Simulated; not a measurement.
## Geometry relaxation of ScAl

ScAl (2 atoms in the cell), computed with DFT, PBEsol, plane waves, PAW, no spin polarisation.

The structure derives from a Materials Project entry. Figures and captions count atoms from 1; the log counts them from 0 in places.

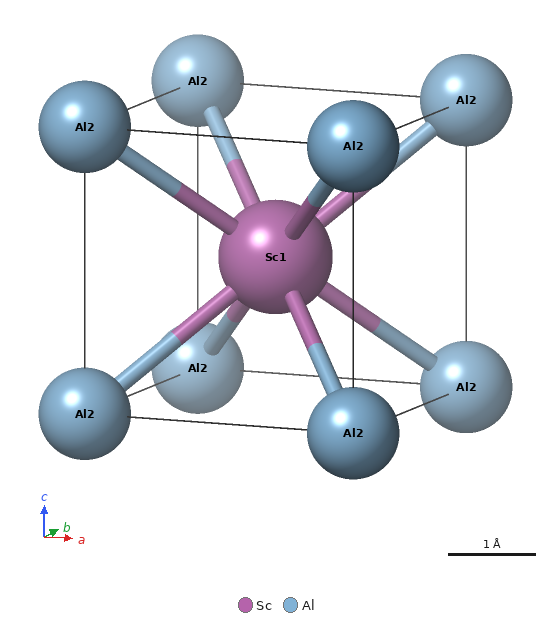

Figure 1. The structure as given in the input (ball-and-stick view of the cell of the calculation, seen slightly off an axis; atoms are numbered from 1 in the order of the input). An atom can appear more than once, as a periodic image. Near neighbours in the periodic cell (some may lie outside the picture): Sc has 8 Al at 2.92 Å; Al has 8 Sc at 2.92 Å.

### Input
```yaml
crystal:
  lattice:
    - [3.37034897, 0.0, 0.0]
    - [0.0, 3.37034897, 0.0]
    - [0.0, 0.0, 3.37034897]
  atoms:
    - { symbol: Sc, position: [0.5, 0.5, 0.5] }
    - { symbol: Al, position: [0.0, 0.0, 0.0] }
kpoints:
  mp_grid: { grid: [12, 12, 12], shift: [0.5, 0.5, 0.5] }
scf:
  occupations: { method: fermi_dirac, width: 0.05 }
  eigensolver: { kind: davidson }
hamiltonian:
  xc: pbesol
  pseudopotentials: { kind: paw }
output:
  forces: true
  stress: true
relax:
  f_tol: 0.005
  max_steps: 50
  cell: {}
basis:
  precision: f64
```

Machine: 1 thread of Arm Neoverse V1, 24 GiB of memory available, shared host.

Launched with:
```bash
dft run input.yaml --threads 1 --pin off --max-ram 2048MiB --backend cpu --events-out ev --progress --plain --runs-dir out
```

### Output
```
Engine: dft, aarch64-unknown-linux-gnu
Pseudopotentials: kind: paw
Pseudopotential: Sc, paw, valence charge 11, recommended cutoff 420 eV (normal), Sc.paw
Pseudopotential: Al, paw, valence charge 3, recommended cutoff 420 eV (normal), Al.paw
Functional definition: PBEsol
  exchange = pbesol_x
  correlation = pbesol_c
Crystal: 2 atoms, lattice volume = 38.285 Å³
Basis set: ecut = 420 eV, 739 PW (Γ), exchange–correlation on 48×48×48 points (8 copies of the dense FFT grid, shifted against one another)
Bands: 11, of which v1, the nominal top of the filled ones, is band 7 counted from 1 (6 counted from 0)
Symmetry: 48 space group operations
Space group: Pm-3m (ITA 221), of the structure as read, at distance tolerance 3.4e-5 Å
k-points: 56 of 1728
Non-local potential: Sc, projectors of the file, l = 0: 3, l = 1: 2, l = 2: 3, l = 3: 1
Non-local potential: Al, projectors of the file, l = 0: 2, l = 1: 2, l = 2: 1
PAW form: soft (Blöchl's): semilocal exchange-correlation on the pseudo side does not see the compensation charge
PAW frozen core: Sc, regenerated for the run's functional, and the local potential with it (the file was generated under x = pbe(κ = 0.804, μ = 0.2195149727645171), c = pbe(β = 0.06672455060314922))
PAW frozen core: Al, regenerated for the run's functional, and the local potential with it (the file was generated under x = pbe(κ = 0.804, μ = 0.2195149727645171), c = pbe(β = 0.06672455060314922))
PAW one-centre angular grid: Sc, 590 points (default); XC on 64 Gauss nodes
PAW one-centre angular grid: Al, 110 points (default); XC on 64 Gauss nodes
Initial density: superposition of atomic densities (neutral atoms: chi_scale 0, normalization atom), corrected by the library's trained network
Initial wavefunctions: pseudopotential atomic-orbital guess
Functional: x = pbesol(κ = 0.804, μ = 0.12345679012345678), c = pbesol(β = 0.046)
SCF iter   1: F=—  HF=-2636.849359 eV  |F-HF|=—  |Δ(HF+E_count)|=         —  Δρ=2.48e-3  dr2=3.31e-3  ethr=1.77e-3  ⟨swp⟩=5.1  Hψ=2639  notcnv=0
preconditioner: auto → none  [metal: Δε(μ)=0.094 eV  Ē_g=4.953 eV  σ=0.050 eV  W_gap=0.43  n_scr=6 (ndim 8)  ℏωp=14.7 eV  f_vac=0.000  D(μ)=0.91/eV (n_scr^D=6)  sad-step TF]
SCF iter   2: F=—  HF=-2636.848980 eV  |F-HF|=—  |Δ(HF+E_count)|=   3.79e-4  Δρ=1.55e-3  dr2=1.43e-3  ethr=2.36e-5  ⟨swp⟩=3.3  Hψ=1409  notcnv=0  defer=2
SCF iter   3: F=—  HF=-2636.848562 eV  |F-HF|=—  |Δ(HF+E_count)|=   4.18e-4  Δρ=5.17e-4  dr2=1.76e-4  ethr=1.02e-5  ⟨swp⟩=4.0  Hψ=1351  notcnv=0  defer=1
iter 4 solved again at ethr=1.19e-8 eV; its pass at ethr=1.26e-6 eV (dr2=1.67e-6 eV) is discarded
SCF iter   4: F=—  HF=-2636.848514 eV  |F-HF|=—  |Δ(HF+E_count)|=   4.78e-5  Δρ=1.05e-4  dr2=1.85e-6  ethr=1.19e-8  ⟨swp⟩=4.5  Hψ=2905  notcnv=0
SCF iter   5: F=—  HF=-2636.848501 eV  |F-HF|=—  |Δ(HF+E_count)|=   1.29e-5  Δρ=2.07e-5  dr2=3.46e-7  ethr=1.19e-8  ⟨swp⟩=2.8  Hψ=1090  notcnv=0
SCF iter   6: F=-2636.848501 eV  HF=-2636.848501 eV  |F-HF|=4.44e-8  |Δ(HF+E_count)|=   9.25e-8  Δρ=8.32e-6  dr2=5.59e-8  ethr=2.47e-9  ⟨swp⟩=2.9  Hψ=1119  notcnv=0
SCF 1 converged in 6 iterations: F = -2636.848501 eV  dr2 = 5.59e-8
  Residual-converged pass: ⟨swp⟩=3.2  Hψ=1288  notcnv=0  max |occ|·‖R‖ = 6.5e-6 eV (tolerance 6.7e-6 eV)  dr2=4.37e-8  dr2_onsite=1.38e-9  max |Δocc| = 1.6e-9
  greatest PAW one-centre occupation: 0.998 electrons in one spin orbital (limit 2), on the Sc atom at site 0 (counted from 0), in its partial waves of l = 0
relax step   1: F+E_penalty+E_count = -2636.84850129 eV  Δ(F+E_penalty+E_count) = +0.000e0 eV  max|allowed force component| = 1.150e-29 eV/Å  Δτ_max = 0.0000 Å  P = -1.722 GPa  Ω = 38.285 Å³  (6 SCF iters, dr2 threshold 1.00e-7 eV, accepted)
Crystal: 2 atoms, lattice volume = 36.874 Å³
Initial density: handed on by an earlier stage of this run
Initial wavefunctions: those handed on with the density
iter 1 solved again at ethr=8.08e-6 eV; its pass at ethr=1.00e-1 eV (dr2=1.13e-3 eV) is discarded
SCF iter   1: F=—  HF=-2636.851523 eV  |F-HF|=—  |Δ(HF+E_count)|=         —  Δρ=9.44e-4  dr2=4.42e-4  ethr=8.08e-6  ⟨swp⟩=6.6  Hψ=4004  notcnv=0
preconditioner: auto → none  [metal: Δε(μ)=0.103 eV  Ē_g=5.100 eV  σ=0.050 eV  W_gap=0.47  n_scr=6 (ndim 8)  ℏωp=15.0 eV  f_vac=0.000  D(μ)=0.83/eV (n_scr^D=6)]
SCF iter   2: F=—  HF=-2636.851351 eV  |F-HF|=—  |Δ(HF+E_count)|=   1.71e-4  Δρ=4.52e-4  dr2=7.93e-5  ethr=3.16e-6  ⟨swp⟩=3.4  Hψ=1144  notcnv=0
SCF iter   3: F=—  HF=-2636.851334 eV  |F-HF|=—  |Δ(HF+E_count)|=   1.69e-5  Δρ=2.73e-4  dr2=3.82e-5  ethr=5.67e-7  ⟨swp⟩=4.0  Hψ=1385  notcnv=0
iter 4 solved again at ethr=1.54e-9 eV; its pass at ethr=2.73e-7 eV (dr2=2.16e-7 eV) is discarded
SCF iter   4: F=—  HF=-2636.851323 eV  |F-HF|=—  |Δ(HF+E_count)|=   1.17e-5  Δρ=2.77e-5  dr2=3.41e-7  ethr=1.54e-9  ⟨swp⟩=4.9  Hψ=2742  notcnv=0
eigensolver tolerance schedule calibrated: the retry pair's looser diagonalisation under-reported the residual by θ = 0.37 (0.16/decade); ethr = c·dr2/N_el runs at the constant in force after the calibration composes with the one it found (an armed cap, an earlier calibration), c = 3.7e-2
SCF iter   5: F=-2636.851323 eV  HF=-2636.851323 eV  |F-HF|=1.26e-8  |Δ(HF+E_count)|=   4.24e-8  Δρ=4.88e-6  dr2=1.77e-8  ethr=9.13e-10  ⟨swp⟩=4.1  Hψ=1367  notcnv=0
SCF 2 converged in 5 iterations: F = -2636.851323 eV  dr2 = 1.77e-8
  Residual-converged pass: ⟨swp⟩=3.0  Hψ=1202  notcnv=0  max |occ|·‖R‖ = 9.4e-6 eV (tolerance 9.4e-6 eV)  dr2=1.90e-8  dr2_onsite=1.52e-9  max |Δocc| = 6.1e-10
relax step   2: F+E_penalty+E_count = -2636.85132272 eV  Δ(F+E_penalty+E_count) = -2.821e-3 eV  max|allowed force component| = 3.718e-30 eV/Å  Δτ_max = 0.0000 Å  P = +1.229 GPa  Ω = 36.874 Å³  energy of the carried Pulay correction = +3.037e-4 eV  (5 SCF iters, dr2 threshold 2.00e-7 eV, accepted)
Crystal: 2 atoms, lattice volume = 37.449 Å³
iter 1 solved again at ethr=1.50e-6 eV; its pass at ethr=1.00e-1 eV (dr2=2.09e-4 eV) is discarded
SCF iter   1: F=—  HF=-2636.853349 eV  |F-HF|=—  |Δ(HF+E_count)|=         —  Δρ=4.11e-4  dr2=8.80e-5  ethr=1.50e-6  ⟨swp⟩=6.0  Hψ=3960  notcnv=0
preconditioner: auto → none  [metal: Δε(μ)=0.075 eV  Ē_g=5.046 eV  σ=0.050 eV  W_gap=0.34  n_scr=6 (ndim 8)  ℏωp=14.9 eV  f_vac=0.000  D(μ)=0.87/eV (n_scr^D=6)]
SCF iter   2: F=—  HF=-2636.853321 eV  |F-HF|=—  |Δ(HF+E_count)|=   2.81e-5  Δρ=1.99e-4  dr2=1.64e-5  ethr=6.29e-7  ⟨swp⟩=3.7  Hψ=1172  notcnv=0
SCF iter   3: F=—  HF=-2636.853315 eV  |F-HF|=—  |Δ(HF+E_count)|=   6.28e-6  Δρ=1.09e-4  dr2=5.95e-6  ethr=1.17e-7  ⟨swp⟩=4.0  Hψ=1334  notcnv=0
iter 4 solved again at ethr=2.25e-10 eV; its pass at ethr=4.25e-8 eV (dr2=3.14e-8 eV) is discarded
SCF iter   4: F=-2636.853313 eV  HF=-2636.853313 eV  |F-HF|=7.85e-9  |Δ(HF+E_count)|=   1.98e-6  Δρ=1.04e-5  dr2=3.70e-8  ethr=2.25e-10  ⟨swp⟩=5.0  Hψ=2786  notcnv=0
SCF 3 converged in 4 iterations: F = -2636.853313 eV  dr2 = 3.70e-8
  Residual-converged pass: ⟨swp⟩=2.5  Hψ=1022  notcnv=0  max |occ|·‖R‖ = 9.1e-6 eV (tolerance 9.4e-6 eV)  dr2=3.71e-8  dr2_onsite=2.33e-8  max |Δocc| = 8.9e-11
relax step   3: F+E_penalty+E_count = -2636.85331290 eV  Δ(F+E_penalty+E_count) = -1.990e-3 eV  max|allowed force component| = 2.617e-30 eV/Å  Δτ_max = 0.0000 Å  P = -0.032 GPa  Ω = 37.449 Å³  energy of the carried Pulay correction = +1.786e-4 eV  (4 SCF iters, dr2 threshold 2.00e-7 eV, accepted)
Initial wavefunctions: pseudopotential atomic-orbital guess (no wavefunctions were taken with the density)
iter 1 solved again at ethr=1.20e-6 eV; its pass at ethr=1.00e-1 eV (dr2=1.67e-4 eV) is discarded
SCF iter   1: F=—  HF=-2636.853149 eV  |F-HF|=—  |Δ(HF+E_count)|=         —  Δρ=2.24e-5  dr2=6.12e-8  ethr=1.20e-6  ⟨swp⟩=9.0  Hψ=5288  notcnv=0
preconditioner: auto → none  [metal: Δε(μ)=0.067 eV  Ē_g=5.044 eV  σ=0.050 eV  W_gap=0.30  n_scr=6 (ndim 8)  ℏωp=14.9 eV  f_vac=0.000  D(μ)=0.87/eV (n_scr^D=6)]
SCF iter   2: F=—  HF=-2636.853153 eV  |F-HF|=—  |Δ(HF+E_count)|=   3.93e-6  Δρ=1.25e-5  dr2=2.92e-8  ethr=4.37e-10  ⟨swp⟩=5.5  Hψ=1757  notcnv=0
SCF iter   3: F=—  HF=-2636.853153 eV  |F-HF|=—  |Δ(HF+E_count)|=   4.04e-9  Δρ=5.42e-6  dr2=9.00e-9  ethr=2.08e-10  ⟨swp⟩=4.1  Hψ=1352  notcnv=0
iter 4 solved again at ethr=1.84e-12 eV; its pass at ethr=6.43e-11 eV (dr2=2.58e-10 eV) is discarded
SCF iter   4: F=—  HF=-2636.853153 eV  |F-HF|=—  |Δ(HF+E_count)|=   1.50e-9  Δρ=7.36e-7  dr2=1.97e-10  ethr=1.84e-12  ⟨swp⟩=4.1  Hψ=2487  notcnv=0
eigensolver tolerance schedule: the retry pair's looser diagonalisation over-reported the residual by 0.31 of it (diagonalisation noise at 0.32 of the residual, at the tolerance the schedule requests for it); recorded, not acted on — ethr = c·dr2/N_el stays at c = 1.0e-1
SCF iter   5: F=-2636.853153 eV  HF=-2636.853153 eV  |F-HF|=2.73e-12  |Δ(HF+E_count)|=  5.73e-11  Δρ=1.98e-7  dr2=9.20e-12  ethr=1.41e-12  ⟨swp⟩=4.1  Hψ=1460  notcnv=0
SCF 4 converged in 5 iterations: F = -2636.853153 eV  dr2 = 9.20e-12
  Residual-converged pass: ⟨swp⟩=4.4  Hψ=1658  notcnv=0  max |occ|·‖R‖ = 9.6e-9 eV (tolerance 1.0e-8 eV)  dr2=1.01e-11  dr2_onsite=2.26e-12  max |Δocc| = 8.0e-11
relax step   4: F+E_penalty+E_count = -2636.85315322 eV  Δ(F+E_penalty+E_count) = +1.597e-4 eV  max|allowed force component| = 5.789e-30 eV/Å  Δτ_max = 0.0000 Å  P = -0.038 GPa  Ω = 37.449 Å³  stress off target by 3.83e-2 GPa  SCF on the basis re-selected at this cell (its energy is not comparable with the rows above)  (5 SCF iters)
```

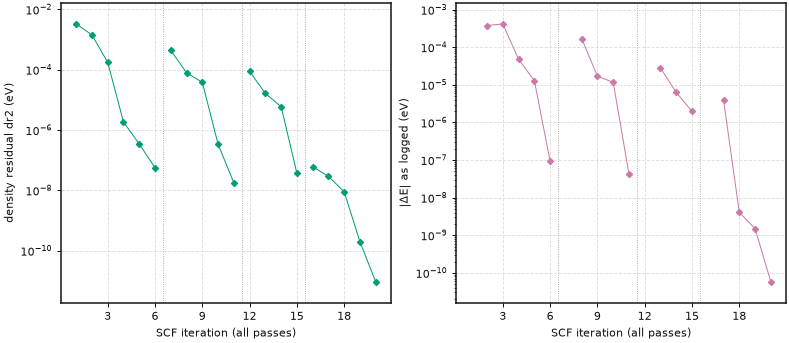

Figure 2. Convergence of the self-consistent field: density residual dr2 and size of the energy change against the SCF iteration. The dotted lines part the SCF passes of the relaxation: geometry steps, rejected trials and re-solves on a re-selected basis. The passes take 6, 5, 4 and 5 iterations.

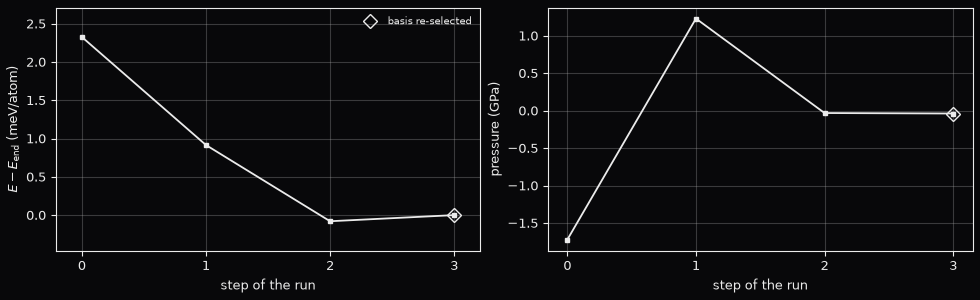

Figure 3. Progress of the relaxation, step by step (the first geometry is step 0 here and step 1 in the log).

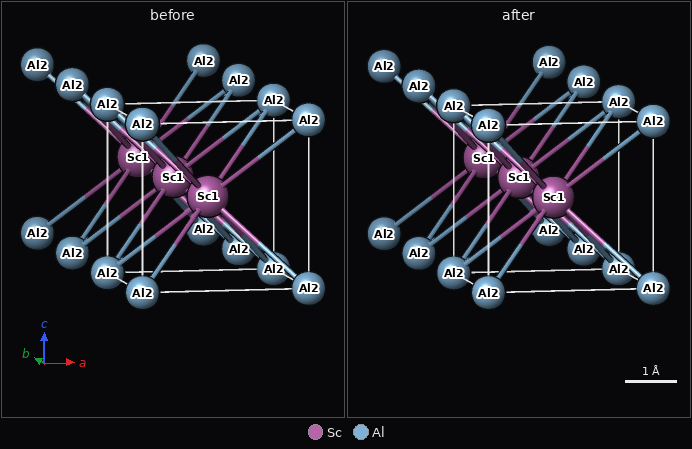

Figure 4. Before (left) and after (right) the relaxation, at one scale (ball-and-stick view of the cell of the calculation, repeated 1 × 3 × 1, seen slightly off an axis). After 2 geometry steps the energy has fallen by 2.4 meV per atom. All forces vanish by symmetry, so only the cell relaxes. The pressure goes from −1.72 to −0.04 GPa. No atom moves by more than 0.005 Å relative to the cell. The drawn cell changes as follows: a = b = c 3.370 → 3.346 Å (−0.7 %); the volume changes by −2.2 %. Among the contacts that change: Sc1–Al2 2.919 → 2.897 Å. The space group stays Pm-3m (No. 221). A last SCF at the same geometry on a re-selected plane-wave basis shifts the energy by +0.1 meV per atom. (Atoms are counted from 1 in the order of the input.)

```
basis re-selected at this cell: Δ(F+E_penalty+E_count) = +1.597e-4 eV, ΔP = -0.006 GPa vs the last step (what re-selecting the basis moved, of the pressure what is left beyond the Pulay correction that the steps carried, after the strain that the cell walked since its last selection, with what the two solves' SCF thresholds leave and, on support functions, any second-order correction that the steps lacked; it is no measure of the basis error at this ecutwfc). This SCF's stress stands 3.83e-2 GPa from its target on what of the cell is left free (relax.cell.stress_tol is 5.00e-2 GPa) and its largest allowed force component is 5.79e-30 eV/Å (relax.f_tol is 5.00e-3 eV/Å): within both
SCF converged after 5 iterations
Free energy (F): -2636.853153 eV
Harris-Foulkes:  -2636.853153 eV  (|F-HF|=2.73e-12)
Internal energy: -2636.845987 eV  (E = F + TS)
E sigma→0 (E₀):  -2636.849570 eV
Entropy (-TS):   -0.007166 eV (-3.583 meV/atom)
Fermi energy:    9.790635 eV
--- Per-component energies (eV) ---
  E_band       = -147.452096
  E_kinetic    = 285.285502
  E_local      = -908.982213  (includes V_loc(G=0)·N_el)
  E_nonlocal   = 94.935974
  E_hartree    = 330.021600
  E_xc         = -143.406827
  E_vxc        = -158.592499  (∫ρ·V_xc dr)
  E_paw        = -1387.185175  (= ΣΔE_a)
  E_vpaw       = -120.142169  (= ΣTr[D̂ρ^β])
  E_aug_tail   = 0.000008  (compensation charges beyond the density's cutoff)
  E_ewald      = -907.663021
  E_core_change = 0.148164  (= ΣΔE_core)
  E_smearing   = -0.007166  (= −TS)
  E_closure    = 0.000000  (closes the sum)
  Σ components = -2636.853153   (vs F -2636.853153, Δ=0.00e0)
--- Forces (eV/Å), atoms counted from 1 ---
  atom   1  Sc    -0.00000000    -0.00000000    -0.00000000
  atom   2  Al    -0.00000000     0.00000000     0.00000000
  max |Σ_I F_I| component: 1.16e-29 eV/Å
--- Stress (GPa, compression-positive) ---
       -0.038312       0.000000       0.000000
        0.000000      -0.038312       0.000000
        0.000000       0.000000      -0.038312
  P = ⅓ Tr σ = -0.0383 GPa (-0.383 kbar)
--- Relaxed structure (3 steps of the walk, 3 accepted, 1 SCFs on fresh bases) ---
  F+E_penalty+E_count = -2636.85315322 eV   max|allowed force component| = 5.789e-30 eV/Å   (the final SCF, on the basis selected at the relaxed cell)
  cell:  # Å, volume = 37.4488 Å³
    - [3.345642138924952, -1.925929944387236e-34, -4.49383653690355e-34]
    - [3.209883240645393e-34, 3.345642138924952, -1.2839532962581572e-34]
    - [-4.49383653690355e-34, -1.2839532962581572e-34, 3.345642138924952]
  atoms:
    - { symbol: Sc, position: [0.5, 0.5, 0.5] }
    - { symbol: Al, position: [7.142917400836812e-36, -6.54767428413605e-36, -7.142917400880122e-36] }
```

### Trajectory as extended XYZ (Å, eV, eV/Å), 4 frames, from step=1 to step=4
```
2
Lattice="3.3703 0.0000 0.0000 0.0000 3.3703 0.0000 0.0000 0.0000 3.3703" Properties=species:S:1:pos:R:3:forces:R:3 step=1 energy=-2636.84850 pressure_GPa=-1.72
Sc    1.6852    1.6852    1.6852    0.0000   0.0000   0.0000
Al    0.0000    0.0000    0.0000    0.0000   0.0000   0.0000
2
Lattice="3.3284 0.0000 0.0000 0.0000 3.3284 0.0000 0.0000 0.0000 3.3284" Properties=species:S:1:pos:R:3:forces:R:3 step=2 energy=-2636.85132 pressure_GPa=1.23
Sc    1.6642    1.6642    1.6642    0.0000   0.0000   0.0000
Al    0.0000    0.0000    0.0000    0.0000   0.0000   0.0000
2
Lattice="3.3456 0.0000 0.0000 0.0000 3.3456 0.0000 0.0000 0.0000 3.3456" Properties=species:S:1:pos:R:3:forces:R:3 step=3 energy=-2636.85331 pressure_GPa=-0.03
Sc    1.6728    1.6728    1.6728    0.0000   0.0000   0.0000
Al    0.0000    0.0000    0.0000    0.0000   0.0000   0.0000
2
Lattice="3.3456 0.0000 0.0000 0.0000 3.3456 0.0000 0.0000 0.0000 3.3456" Properties=species:S:1:pos:R:3:forces:R:3 step=4 energy=-2636.85315 pressure_GPa=-0.04
Sc    1.6728    1.6728    1.6728    0.0000   0.0000   0.0000
Al    0.0000    0.0000    0.0000    0.0000   0.0000   0.0000
```

### Key numbers

| quantity | value |
| --- | --- |
| outcome | converged |
| space group (tolerance 0.01 Å) | Pm-3m (221) |
| electrons treated | 14 |
| free energy | −2636.8532 eV |
| Fermi energy | 9.791 eV |
| pressure | −0.04 GPa |
| final volume | 37.45 Å³ |
| largest force (length of the vector) at the end | under 0.001 eV/Å |
| final cell | a = 3.346 Å, b = 3.346 Å, c = 3.346 Å, α = 90.00°, β = 90.00°, γ = 90.00° |
| wall time | 6.3 s |
| peak memory | 0.3 GiB |

Settings chosen away from the usual ones: kpoints.mp_grid.shift = [0.5, 0.5, 0.5], scf.eigensolver.kind = "davidson", basis.precision = "f64".
